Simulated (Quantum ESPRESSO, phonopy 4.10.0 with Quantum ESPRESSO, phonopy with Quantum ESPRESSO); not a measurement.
# SiC (Moissanite 3C): linear response and finite displacements, part 4 of 4

Aim: phonons of SiC (Moissanite 3C) by perturbation theory and by displaced supercells.

Quantum ESPRESSO 7.5; DFT LDA, scalar-relativistic, plane waves, PseudoDojo norm-conserving pseudopotentials.

So far. Step 12 (Modes along a direction of q (1 0 0)): The field moves one mode, from 798 to 973 cm⁻¹; the others stay. Step 14 (A changed mass): The top of the path falls from 973 to 785 cm⁻¹, a ratio of 0.81; a mode of that atom alone would give 0.71. The relaxed cell has a = 4.326 Å (conventional setting).

### 17. Force constants by phonopy

Forces over shifts give the constants, and symmetry fills in the rest; only wavevectors that fit the supercell are exact.

This step: DFT LDA, scalar-relativistic, plane waves, PseudoDojo norm-conserving pseudopotentials (phonopy 4.10.0 with Quantum ESPRESSO 7.5).

Contents of phonons.py:

```python
import numpy as np
from ase.io import read
from phonopy import Phonopy
from phonopy.structure.atoms import PhonopyAtoms

cell = PhonopyAtoms(symbols=['Si', 'C'],
                    cell=[[-2.16279333, 0.0, 2.16279333], [0.0, 2.16279333, 2.16279333], [-2.16279333, 2.16279333, 0.0]],
                    scaled_positions=[[0.0, 0.0, 0.0], [0.25, 0.25, 0.25]])
ph = Phonopy(cell, supercell_matrix=np.diag([2, 2, 2]), primitive_matrix=np.eye(3))
ph.generate_displacements(distance=0.03)
n = len(ph.supercells_with_displacements)
print('displaced supercells:', n, 'of', len(ph.supercell), 'atoms')
forces = np.array([read(f'disp-{i + 1:03d}.out', format='espresso-out').get_forces() for i in range(n)])
ph.forces = forces - forces.mean(axis=1, keepdims=True)
ph.produce_force_constants()
ph.symmetrize_force_constants()
ph.run_mesh([2, 2, 2], is_gamma_center=True)
for q, w, f in zip(ph.mesh.qpoints, ph.mesh.weights, ph.mesh.frequencies):
    print('q', np.round(q, 4), 'weight', w, 'THz', np.round(f, 3))
ph.run_mesh([15, 15, 15], is_gamma_center=True)
ph.run_thermal_properties(temperatures=[100, 300, 600, 900], cutoff_frequency=0.05)
for t, F, S, C in zip(*ph.thermal_properties.thermal_properties):
    print(f'T {t:.0f} K  F {F:.3f} kJ/mol  S {S:.3f} J/K/mol  Cv {C:.3f} J/K/mol')
```

Run with:

```sh
$ python phonons.py
```

The program printed:

```text
displaced supercells: 2 of 16 atoms
q [0. 0. 0.] weight 1 THz [-0.   -0.    0.   23.94 23.94 23.94]
q [-0.5  0.   0. ] weight 4 THz [ 7.806  7.806 18.462 23.185 23.185 25.245]
q [-0.5 -0.5  0. ] weight 3 THz [10.978 10.978 19.033 23.063 23.063 24.909]
T 100 K  F 21.193 kJ/mol  S 1.724 J/K/mol  Cv 4.740 J/K/mol
T 300 K  F 19.420 kJ/mol  S 17.331 J/K/mol  Cv 27.008 J/K/mol
T 600 K  F 10.407 kJ/mol  S 41.642 J/K/mol  Cv 41.636 J/K/mol
T 900 K  F -4.899 kJ/mol  S 59.482 J/K/mol  Cv 45.906 J/K/mol
```

Numbers from this step:

```yaml
highest_optical_zone_centre_mode_no_lo_to_term: 798.5 cm⁻¹
lowest_optical_zone_centre_mode: 798.5 cm⁻¹
lowest_mode_on_the_q_mesh_acoustic_ones_at_the_zone_centre_apart: 260.4 cm⁻¹
```

No LO-TO term; unit eigenvectors of the mass-weighted matrix. Modes at Γ, with each element's share of the kinetic energy:

| mode | frequency (cm⁻¹) | symmetry | Si % | C % |
| --- | --- | --- | --- | --- |
| 1 | 0.0 | T2 | 70 | 30 |
| 2 | 0.0 | T2 | 70 | 30 |
| 3 | 0.0 | T2 | 70 | 30 |
| 4 | 798.5 | T2 | 30 | 70 |
| 5 | 798.5 | T2 | 30 | 70 |
| 6 | 798.5 | T2 | 30 | 70 |

Frequencies (cm⁻¹) at each irreducible wavevector; negative means imaginary. Frequencies by wavevector:

| q (fractions) | star | mode 1 | mode 2 | mode 3 | mode 4 | mode 5 | mode 6 |
| --- | --- | --- | --- | --- | --- | --- | --- |
| 0 0 0 | 1 | 0 | 0 | 0 | 798.5 | 798.5 | 798.5 |
| -0.5 0 0 | 4 | 260.4 | 260.4 | 615.8 | 773.4 | 773.4 | 842.1 |
| -0.5 -0.5 0 | 3 | 366.2 | 366.2 | 634.9 | 769.3 | 769.3 | 830.9 |

Phonopy, LO-TO term from ph.x's tensors. Phonon branches along the path, in cm⁻¹:

| point | branch 1 | branch 2 | branch 3 | branch 4 | branch 5 | branch 6 |
| --- | --- | --- | --- | --- | --- | --- |
| Γ | 0 | 0 | 0 | 799 | 799 | 974 |
| X | 366 | 366 | 635 | 769 | 769 | 831 |
| U | 341 | 466 | 575 | 769 | 776 | 816 |
| jump to K | 341 | 466 | 575 | 769 | 776 | 816 |
| Γ | 0 | 0 | 0 | 799 | 799 | 974 |
| L | 260 | 260 | 616 | 773 | 773 | 842 |
| W | 393 | 468 | 551 | 770 | 779 | 808 |
| X | 366 | 366 | 635 | 769 | 769 | 831 |

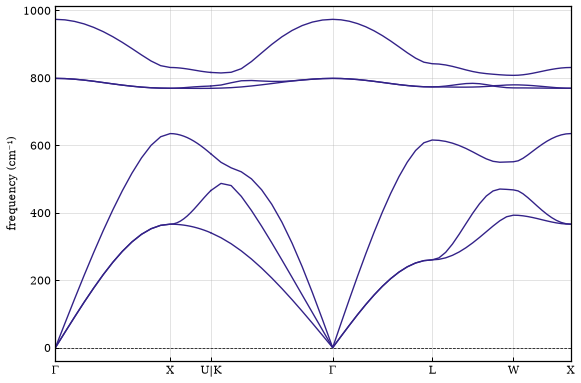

Phonon branches along the path.

The phonon density of states has structure finer than the step of the table below, so its rows give means over 100 cm⁻¹, whole bins alone (the curve runs from -10 to 1011 cm⁻¹). Peaks (cm⁻¹: height): C 779.9: 0.0615, 818.4: 0.0146; Si 349.6: 0.00875, 561.5: 0.0103, 779.9: 0.0164.

Phonopy on the run's constants, 21x21x21 mesh, Gaussian sigma 7.3 cm-1. The phonon density of states by wavenumber; means over each step; values in 1/cm⁻¹/cell:

| wavenumber (cm⁻¹) | C | Si |
| --- | --- | --- |
| 100 | 1.9e-4 | 4.7e-4 |
| 200 | 8.9e-4 | 0.00239 |
| 300 | 0.00219 | 0.00734 |
| 400 | 0.00133 | 0.00567 |
| 500 | 7.4e-4 | 0.00398 |
| 600 | 2.7e-4 | 0.00449 |
| 700 | 2.3e-5 | 5.5e-6 |
| 800 | 0.0208 | 0.00474 |
| 900 | 0.00333 | 7.9e-4 |

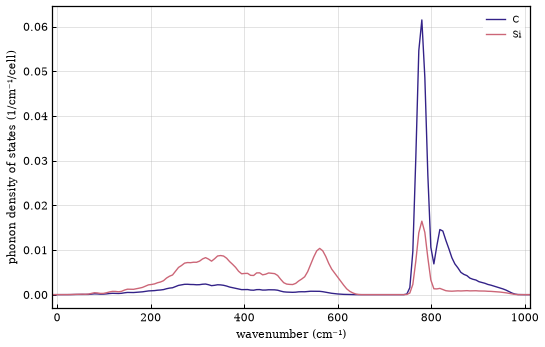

Phonon density of states, plotted against wavenumber.

The path and the densities of states were interpolated afterwards from the same force constants, with ph.x's ε∞ and Born charges for the LO-TO term.

### 18. Side by side: QE ph.x and QE displaced cells

Worked out from the results:

- root-mean-square difference: 0.38 cm⁻¹
- largest difference: 0.58 cm⁻¹
- root-mean-square difference on the path: 0.4 cm⁻¹
- largest difference on the path: 0.8 cm⁻¹

The 12 of 15 modes that differ most. Frequencies side by side:

| q (reciprocal lattice) | mode | QE ph.x (cm⁻¹) | QE displaced cells (cm⁻¹) |
| --- | --- | --- | --- |
| 0 0 0 | 4 | 798.1 | 798.5 |
| 0 0 0 | 5 | 798.1 | 798.5 |
| 0 0 0 | 6 | 798.1 | 798.5 |
| 0 0 -0.5 | 1 | 260.5 | 260.4 |
| 0 0 -0.5 | 2 | 260.5 | 260.4 |
| 0 0 -0.5 | 3 | 615.6 | 615.8 |
| 0 0 -0.5 | 4 | 772.8 | 773.4 |
| 0 0 -0.5 | 5 | 772.8 | 773.4 |
| 0 0 -0.5 | 6 | 841.8 | 842.1 |
| 0 -0.5 -0.5 | 4 | 768.7 | 769.3 |
| 0 -0.5 -0.5 | 5 | 768.7 | 769.3 |
| 0 -0.5 -0.5 | 6 | 830.5 | 830.9 |

The two runs side by side. Further quantities:

| quantity | QE ph.x | QE displaced cells |
| --- | --- | --- |
| CPU time (s, shared host) | 690 | 1600 |

The interpolated bands of the two lie on top of each other.

At the solved wavevectors the largest difference (acoustic modes at Γ apart) is 0.07 % of the highest mode.

### 19. Results

```json
{
  "space group after relaxation": "F-43m",
  "volume per atom": "10.1 Å³",
  "gap on the k-mesh": "1.31 eV",
  "highest optical zone-centre mode (no LO-TO term)": "798.1 cm⁻¹",
  "highest mode moved by the LO-TO term": "973.4 cm⁻¹",
  "mean high-frequency dielectric constant": "6.91",
  "largest Born charge in size (third of the trace)": "2.73 e",
  "mean static dielectric constant": "10.3",
  "q mesh": "2×2×2",
  "lowest mode on the q mesh (acoustic ones at the zone centre apart)": "260.5 cm⁻¹",
  "imaginary modes on the q mesh": "none"
}
```

In words: QE ph.x and QE displaced cells agree to 0.58 cm⁻¹ (0.07 % of the highest mode compared) on all solved modes but the acoustic ones at Γ, without the LO-TO term. SiC (Moissanite 3C) is dynamically stable on the 2×2×2 mesh; its spectrum reaches 973 cm⁻¹. At the LDA level the optical modes of SiC (Moissanite 3C) at the zone centre (no LO-TO term) lie at 798 cm⁻¹. Along the directions run, the highest mode that the macroscopic field moves lies at 973 cm⁻¹. Lattice motion raises the mean dielectric constant from 6.908 to 10.27. The Lyddane-Sachs-Teller relation holds: (ωLO/ωTO)² is 1.49 and ε₀/ε∞ is 1.49. QE ph.x took 2.3 times less CPU time on a shared host, ground state included. These are harmonic frequencies at zero temperature: anharmonic shifts and linewidths and thermal expansion are left out. The q mesh stands for a supercell only 6.1 Å across, so branches between the solved wavevectors are rough.

Calculation against experiment:

| quantity | measured | LDA PseudoDojo norm-conserving, Quantum ESPRESSO |
| --- | --- | --- |
| lattice constant a (Å) | 4.357 | 4.326 (-0.7 %) |
| ε∞ (mean of the tensor) | 6.49 | 6.91 (+6.4 %) |
| Raman mode, TO at Gamma (degenerate … (cm⁻¹) | 796 | 798 (+0.3 %) |
| infrared mode, TO at Gamma (cm⁻¹) | 797.5 | 798 (+0.1 %) |

Measured values from arxiv:1210.3244 (2012), arxiv:astro-ph/9903031 (1999), arxiv:cond-mat/0701342 (2007) and arxiv:0803.1210 (2008).

How well it matches: The lattice constant a is off by -0.7 %: fair agreement. The ε∞ is off by +6.4 %: good agreement. The Raman mode is off by +0.3 %: good agreement. The infrared mode is off by +0.1 %: good agreement. The grades are ours: good and fair within 0.7 and 1.5 % for the lattice constant a, 7 and 18 % for the ε∞, 3 and 7 % for the Raman mode and 3 and 7 % for the infrared mode. Zero-point motion and thermal expansion (measured at up to 300 K) are not in the computed lattice constants, Raman mode and infrared mode.

Wall times in the study that this comes from, which may hold more runs than are used here (LDA, SiC), on shared hosts:

| program | run | atoms | k-mesh | cutoff | q-mesh | supercell | hardware | runs | wall time |
| --- | --- | --- | --- | --- | --- | --- | --- | --- | --- |
| Quantum ESPRESSO's pw.x | SCF | 2 | 8×8×8 | 82 Ry | – | – | 4 MPI ranks of Arm Neoverse V1 | 1 | 2.7 s |
| Quantum ESPRESSO's pw.x | cell relaxation | 2 | 10×10×10 | 98 Ry | – | – | 4 MPI ranks of Arm Neoverse V1 | 1 | 22 s |
| Quantum ESPRESSO's pw.x | SCF | 2 | 10×10×10 | 82 Ry | – | – | 4 MPI ranks of Arm Neoverse V1 | 1 | 5.5 s |
| Quantum ESPRESSO's ph.x | phonons by linear response | 2 | 10×10×10 | 82 Ry | 2×2×2 | – | 4 MPI ranks of Arm Neoverse V1 | 1 | 2.8 min |
| Quantum ESPRESSO's q2r.x | real-space force constants | 2 | 10×10×10 | 82 Ry | 2×2×2 | – | 1 thread of Arm Neoverse V1 | 1 | 0.45 s |
| Quantum ESPRESSO's matdyn.x | phonon dispersion | 2 | 10×10×10 | 82 Ry | 2×2×2 | – | 1 thread of Arm Neoverse V1 | 4 | 0.46 s each |
| Quantum ESPRESSO's matdyn.x | phonon density of states | 2 | 10×10×10 | 82 Ry | 2×2×2 | – | 1 thread of Arm Neoverse V1 | 1 | 13 s |
| Quantum ESPRESSO's dynmat.x | zone-centre modes, IR and Raman | 2 | 10×10×10 | 82 Ry | – | – | 1 thread of Arm Neoverse V1 | 3 | 0.45 s each |
| Quantum ESPRESSO's pw.x | SCF | 16 in the unit cell | 5×5×5 | 82 Ry | – | 2×2×2 | 1 thread of Arm Neoverse V1 | 2 | 13 min each |

Each time is that of one step. Some steps read the files of earlier runs, which need not all be listed here.

[Host names and launcher messages were left out of these logs when they were recorded.]

[Logs are printed without paths, hosts, clocks, repeated set-up lines and the standing remarks that a program may print on its own settings, such as how far it seeks lower states.]

[Hosts, paths, dates, database ids (printed as entryN), source tags and the programs' standing remarks are cut or masked in the printed files.]
